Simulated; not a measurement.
# BP (F-43m): V_P, q = 0, part 2 of 2

Aim: the structure, spin and electronic states of V_P in BP (F-43m) with charge 0. The model is a cell of 64 host atoms with 1 P taken out.

Plane-wave PAW DFT, r2SCAN; relaxation and single points of a defect supercell.

So far: The starting structure; Geometry, r2SCAN.

## 2. Geometry, r2SCAN (continued)

Level of this step: plane-wave PAW DFT, r2SCAN; relaxation of all atoms of a defect supercell; PAW set soft_1.

Relaxation path:

```
step  energy less that of the first step (eV)  largest force component (eV/Å)
   1                                   0.0000                          1.8658
   2                                  -1.6755                          1.1042
   3                                  -2.1630                          0.1169
   4                                  -2.1440                          0.2863
   5                                  -2.1689                          0.0068
```

Relaxation step 4 was tried and not accepted.

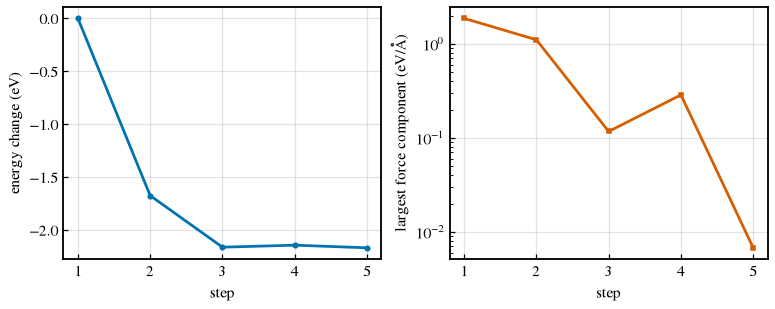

Energy and largest force along the relaxation.

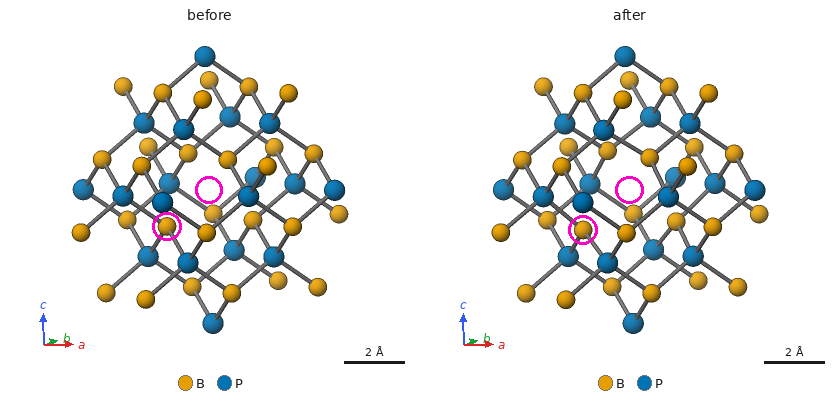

Before and after: the atoms that start within 5 Å of the centre. B12, which moves most, is ringed if it is among them. A ring with no atom in it marks the empty centre.

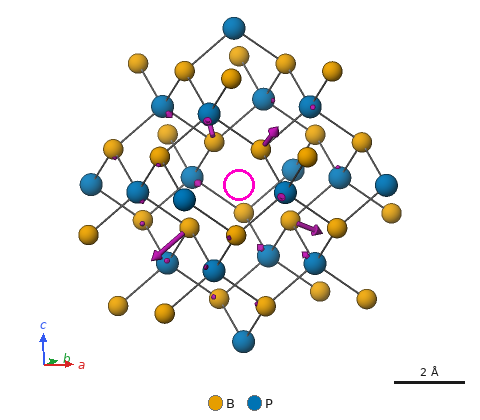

Displacements in the relaxation from the typed sites near the centre, exaggerated, the mean shift taken out; the longest in the cell stands for 0.18 Å. A ring marks the centre wherever it is empty.

The atoms that moved most (Å, from the sites as typed, ahead of the random displacement, the mean shift of all atoms taken out):

```
atom      dx      dy      dz  length
 B12  -0.107  -0.107   0.107   0.185
 B26  -0.051   0.082  -0.082   0.126
 B56   0.081  -0.050  -0.081   0.125
 B41   0.081   0.081   0.050   0.125
 P15  -0.015  -0.022  -0.026   0.037
 P22  -0.015   0.026   0.022   0.037
 P37  -0.022   0.026   0.015   0.037
 P44  -0.022  -0.015  -0.026   0.037
```

The largest force component ends at 0.0068 eV/Å, within the tolerance of 0.02 eV/Å. The energy fell by 2.17 eV, counted from the randomly displaced start.

The atoms nearest to the centre after the run:

```
atom  distance (Å)
 B41         2.084
 B26         2.087
 B56         2.088
 B12         2.153
 P15         3.171
 P14         3.173
 P44         3.173
 P37         3.175
 P28         3.175
 P22         3.176
 P45         3.201
 P13         3.202
 P30         3.202
  P7         3.203
 P60         3.204
  P6         3.204
```

## 3. Levels and charges at this geometry

The relaxed structure is kept and the sampling changed to a 2×2×2 shifted mesh. This run also reports how far each state near the gap is spread, and the spin density at the nuclei.

The sampling is now a 2×2×2 shifted mesh.

q0_M1.point/input.yaml reads:

```yaml
crystal:
  checkpoint: "../q0_M1.relax.run"
  host: checkpoint
basis:
  ecutwfc: 500
  xc_grid: 2
hamiltonian:
  xc: r2scan
  pseudopotentials: { kind: paw, paw: { folder: soft_1 } }
kpoints:
  mp_grid: { grid: [2, 2, 2], shift: [0.5, 0.5, 0.5] }
magnetization:
  spin_polarized: true
  initial_magnetization: 1
  spin_locking: { lock_magnetization: hard }
scf:
  occupations: { method: fermi_dirac, width: 0.01 }
  max_iter: 60
output:
  forces: true
  eigenvalues: true
  charged_corrections:
    epsilon: 9.31
    static_epsilon: 9.42
    defect_position: [0.375, 0.375, 0.625]
  eigenstates: { localisation: true }
  populations: true
  efg: {}
checkpoint:
  read: "../q0_M1.relax.run"
  write: "../q0_M1.point.run"
  compress: false
  write_wavefunctions: false
  write_every: 100000
```

On the command line:

```sh
$ dft run input.yaml --threads 4 --pin off --max-ram 7536MiB --backend cpu --events-out ev --progress --plain --runs-dir out
```

Numbers of over 12 decimals in the logs are rounded to 6 here.

The log of the run:

```text
[...]
crystal.checkpoint: the structure is that of <dir>, a `relax` run, at its step 5: its result, under r2scan at a charge of 0 e; 63 atoms read, 0 with a starting moment; crystal.structure_sha256 for this input is
[...]
Crystal: 63 atoms, lattice volume = 746.819 Å³
Basis set: ecut = 500 eV, 18949 PW (Γ), exchange–correlation on 144×144×144 points (8 copies of the dense FFT grid, shifted against one another)
Bands: 189, of which v1, the nominal top of the filled ones, is band 126 counted from 1 (125 counted from 0)
Symmetry: 1 space group operations
[...]
k-points: 4 of 8 (time reversal used)
[...]
Stability of the state it starts from, as read at its close in the collinear treatment: not read, because the mixer in use, unlike msr1, does not test its closes by its own steps (another_mixer); its run was given moments
Starting moments: Σ|m| = 1 μB on 63 of 63 sites; this step starts from the density that it was given
[...]
SCF iter  14: F=-28568.892072 eV  HF=-28568.892072 eV  |F-HF|=1.36e-9  |Δ(HF+E_count)|=   9.06e-9  Δρ=3.85e-7 (↑3.85e-7 ↓2.78e-7)  dr2=2.79e-9  dr2_τ=1.60e-11  dr2_m=1.82e-10  M=1.000 μB ∫|m|=1.241 μB  ethr=2.79e-12  ⟨swp⟩=4.1  Hψ=3376  notcnv=0
SCF 1 converged in 14 iterations: F = -28568.892072 eV  dr2 = 2.79e-9
[...]
this state was not tested for a lower state beside it, because the mixer in use, unlike msr1, does not test its closes by its own steps (another_mixer; see scf.mixing.algorithm and scf.lower_state_search)
SCF converged after 14 iterations
Magnetization: 1.0000 μB (126.0000 up, 125.0000 down)
Absolute magnetization: 1.2457 μB (∫|ρ↑−ρ↓|, with the PAW one-centre terms)
[...]
Per-site moments (μB) at R_I (Å): [(-0.000915151, 0.810733), (0.00795609, 0.804774), (0.00795133, 0.804764), [... 60 left out ...]
Free energy (F): -28568.892072 eV
[...]
Internal energy: -28568.892072 eV  (E = F + TS)
E sigma→0 (E₀):  -28568.892072 eV
Fermi energy:    9.897404 (↑ 9.897404, ↓ 9.419597) eV
[...]
--- Forces (eV/Å), atoms counted from 1 ---
  atom   1  B      0.02823899     0.04073396    -0.02753010
  atom   2  B      0.03258641     0.03175530     0.16642909
  [... 9 atoms left out ...]
  atom  12  B      0.06782182     0.06438345    -0.06845707
  [... 1 atom left out ...]
  atom  14  P     -0.06225509     0.00799411    -0.18551519
  atom  15  P      0.18585958     0.00692822     0.05847282
  [... 6 atoms left out ...]
  atom  22  P      0.18496668    -0.05938646    -0.00286852
  [... 3 atoms left out ...]
  atom  26  B     -0.17229430    -0.04311278     0.04244678
  [... 1 atom left out ...]
  atom  28  P     -0.06006099     0.18500567    -0.00850223
  [... 8 atoms left out ...]
  atom  37  P      0.00550046    -0.05900174    -0.18282153
  [... 3 atoms left out ...]
  atom  41  B     -0.04098299    -0.03832126     0.17750798
  [... 2 atoms left out ...]
  atom  44  P      0.00336653     0.18432527     0.05917660
  [... 11 atoms left out ...]
  atom  56  B     -0.04257798    -0.18069398     0.04109632
  [... 7 atoms left out ...]
  max |Σ_I F_I| component: 1.21e-3 eV/Å
--- PAW observables at the nuclei: V_zz in 10²¹ V/m², potentials from the cell's mean, atoms counted from 1 ---
  [... 22 lines on atoms farther from the defect left out ...]
  atom  12  B  V_zz =    +1.580002   η = 0.0006   by run symmetry: allowed
            electrostatic potential = -325.495525 V   contact ρ = 485.721044 e/Å³   contact ρ_s (e/Å³): all electrons +0.501512, valence +0.598539
  [... 2 lines on atoms farther from the defect left out ...]
  atom  14  P  V_zz =    +1.194282   η = 0.3068   by run symmetry: allowed
[...]
atom  15  P  V_zz =    +1.192049   η = 0.3032   by run symmetry: allowed
[...]
atom  22  P  V_zz =    +1.190117   η = 0.3054   by run symmetry: allowed
[...]
atom  26  B  V_zz =    +1.696122   η = 0.0509   by run symmetry: allowed
[...]
atom  28  P  V_zz =    +1.192101   η = 0.3055   by run symmetry: allowed
[...]
atom  37  P  V_zz =    +1.189805   η = 0.3079   by run symmetry: allowed
[...]
atom  41  B  V_zz =    +1.692294   η = 0.0515   by run symmetry: allowed
[...]
atom  44  P  V_zz =    +1.190322   η = 0.3080   by run symmetry: allowed
[...]
atom  56  B  V_zz =    +1.692558   η = 0.0524   by run symmetry: allowed
[...]
--- Band table (eV; the first three rows and the last of 8) ---
[...]
[... further k-points left out ...]
--- Löwdin populations: 63 sites ---
  site symbol       q [e]    m [muB]
     0      B      3.6255    -0.0014
     1      B      3.6309     0.0172
  [... 9 atoms left out ...]
    11      B      3.5534     0.3177
  [... 1 atom left out ...]
    13      P      4.2864    -0.0087
    14      P      4.2865    -0.0086
  [... 6 atoms left out ...]
    21      P      4.2864    -0.0086
  [... 3 atoms left out ...]
    25      B      3.5323     0.1809
  [... 1 atom left out ...]
    27      P      4.2864    -0.0087
  [... 8 atoms left out ...]
    36      P      4.2864    -0.0086
  [... 3 atoms left out ...]
    40      B      3.5325     0.1799
  [... 2 atoms left out ...]
    43      P      4.2864    -0.0086
  [... 11 atoms left out ...]
    55      B      3.5325     0.1799
  [... 7 atoms left out ...]
  spilling = 0.008639 (of n_electrons = 251.000000)
```

Wall time 3.6 min (4 threads of Arm Neoverse V1, shared host); peak memory 4 GiB.

Reading the cycles: dr2 is the Hartree energy of the density residual (eV), the measure of convergence; HF is the Harris–Foulkes estimate of the energy, which meets the free energy F at convergence.

Under r2SCAN at a 2×2×2 shifted mesh the largest force component on this structure is 0.35 eV/Å, so it isn't at rest in these settings.

States next to the filling edge at the first k-point, on the run's own zero (eigenstates.tsv). The participation number counts the atoms that a state is spread over, of 63; bands count from 0.

```
spin  band  energy (eV)  occupation  participation  largest share on  share
down   119        7.503        1.00           46.9               P55   0.05
down   120        7.503        1.00           46.9               P55   0.05
down   121        7.694        1.00           54.4               B16   0.02
down   122        8.263        1.00           57.8               B48   0.03
down   123        8.264        1.00           57.8               B58   0.03
down   124        8.582        1.00           12.3               B41   0.15
down   125       10.279        0.00            6.5               B12   0.37
down   126       10.738        0.00            9.8               B56   0.23
down   127       10.738        0.00            9.8               B26   0.28
down   128       10.907        0.00           59.0               B26   0.03
down   129       10.907        0.00           59.0               B56   0.04
  up   120        7.481        1.00           46.4               P55   0.05
  up   121        7.688        1.00           54.4               B16   0.02
  up   122        8.232        1.00           57.0               B48   0.03
  up   123        8.232        1.00           57.0               B57   0.03
  up   124        8.238        1.00           14.3               B41   0.14
  up   125        9.535        1.00            5.4               B12   0.41
  up   126       10.256        0.00            7.3               B26   0.34
  up   127       10.257        0.00            7.3               B41   0.26
  up   128       10.886        0.00           59.6               P38   0.02
  up   129       10.886        0.00           59.6                P5   0.02
  up   130       10.977        0.00           58.7               B51   0.03
```

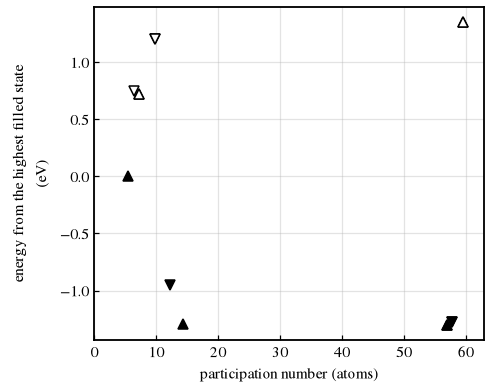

States next to the filling edge at the first k-point: energy against spread. Filled marks are occupied, open marks empty; triangles up and down are the spins.

Under r2SCAN at the first k-point of a 2×2×2 shifted mesh, the highest filled state is spin up, spread over 5 of 63 atoms, and the lowest empty one, 0.72 eV above it, is spin up, spread over 7 of 63 atoms.

Valence electrons by atom (Löwdin), nearest atoms first, with the excess over far atoms of the same element, which can also hold differences between inequivalent host sites (the log counts sites from 0):

```
atom  distance from the centre (Å)  electrons  excess
 B41                          2.08      3.532  -0.092
 B26                          2.09      3.532  -0.092
 B56                          2.09      3.532  -0.092
 B12                          2.15      3.553  -0.071
 P15                          3.17      4.287  -0.017
 P14                          3.17      4.286  -0.017
 P44                          3.17      4.286  -0.017
 P37                          3.18      4.286  -0.017
```

The largest moments in the atoms' spheres: B12 0.12, B26 0.07, B41 0.07, B56 0.07, B9 0.01, B2 0.01 μB.

Isotropic hyperfine couplings from the contact spin densities (Fermi contact term with core polarisation, no dipolar part), the largest:

```
atom  isotope  distance from the centre (Å)  contact spin density (e/Å³)  A (MHz)
 B12      11B                          2.15                        0.502    106.6
 B41      11B                          2.08                        0.378     80.4
 B56      11B                          2.09                        0.378     80.4
 B26      11B                          2.09                        0.378     80.3
 P63      31P                          6.41                        0.260     69.9
 P39      31P                          6.41                        0.260     69.9
 P23      31P                          6.41                        0.260     69.8
 P13      31P                          3.20                      -0.0744    -20.0
  P7      31P                          3.20                      -0.0744    -20.0
  P6      31P                          3.20                      -0.0744    -20.0
```

From the caveats of place-levels on the r2SCAN run of this state at a 2×2×2 shifted mesh, each cut to its opening words:

- charge 0 (1 μB): flagged: stability check not made

## 4. Results

```json
{"charge": "0", "total moment": "1.00 μB, locked in the input", "energy gained in the first finished relaxation of this state as set up": "2.17 eV, from the randomly displaced start", "largest displacement from the ideal sites": "0.18 Å", "atoms nearest to the centre": "B 2.08, B 2.09, B 2.09, B 2.15, P 3.17, P 3.17, P 3.17, P 3.18, P 3.18, P 3.18, P 3.20, P 3.20, P 3.20, P 3.20 Å", "highest filled state at the first k-point": "spin up, spread over 5 of 63 atoms", "lowest empty state at the first k-point": "0.72 eV above it, spin up, spread over 7 of 63 atoms"}
```

**Reading.** At charge 0 the cell relaxes by 2.17 eV from its start (a figure that depends in part on that start) in its first finished relaxation; after the last one (r2SCAN) atoms stand up to 0.18 Å from the ideal sites; at the first k-point the highest filled state is spread over 5 of 63 atoms and the lowest empty one lies 0.72 eV above it. place-levels (r2SCAN) holds charge 0 at 1 μB, and puts (+1/0) at 0.66 eV and (0/−1) at 1.22 eV above the valence top, with a gap of 1.37 eV. The energy fell by 2.169 eV from the randomly displaced start; against the sites as typed, B12 ends farthest off, by 0.18 Å, once the mean shift is taken out. Keep in mind: r2SCAN makes the gap too small and tends to spread out bound carriers; force components of up to 0.35 eV/Å remain in a run at the final settings.

[Logs are printed without paths, hosts, clocks, repeated set-up lines and the standing remarks that a program may print on its own settings, such as how far it seeks lower states.]

[Hosts, paths, dates, database ids (printed as entryN), source tags and the programs' standing remarks are cut or masked in the printed files.]

[A defect's name tells the site on which it was built; relaxed atoms can leave that site.]

[For some hosts the program warned that the k-mesh of the response run may be too coarse for force constants and the static dielectric constant; such warnings are not shown here.]
